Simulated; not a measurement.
# Heat capacity of KTaO₃ from its phonons

KTaO₃ (space group Pm3̄m, No. 221); a = 3.952 Å. The phonons behind the curve were computed with LDA from the forces in 3 × 3 × 3 supercells with displaced atoms, at the computed lattice constants.

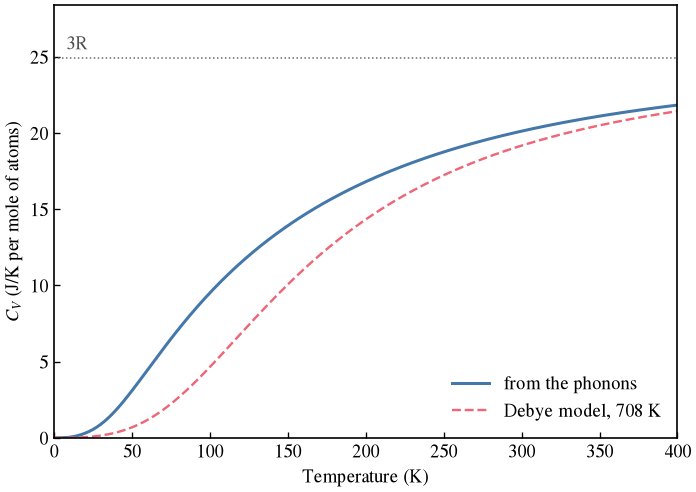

At 300 K the heat capacity is 20.1 J/K per mole of atoms, 81 % of the classical 3R = 24.9. Half of 3R is reached at 131 K. The highest phonon frequency is 960 cm⁻¹, which corresponds to 1381 K: far below that temperature the stiffest modes are hardly excited. The dashed line is a Debye model with 708 K, taken from the second moment of the spectrum. It departs most near 100 K, where it is 4.9 J/K lower than the sum over the computed modes. All of this is harmonic, at constant volume.

The lowest polar modes of KTaO₃ at the zone centre depend strongly on volume, functional and k-points, so their values here are no measure of the real ones.

Cost of the run (finite-displacement phonons and thermal conductivity, LDA, KTaO3, 5 atoms in the unit cell, k-mesh 6×6×6, cutoff 420 eV, supercell 3×3×3, third-order supercell 3×3×3, dense mesh 13×13×13): 10 min of wall time on 1 × NVIDIA GB200 with 18 threads of Arm Neoverse V2, shared host.
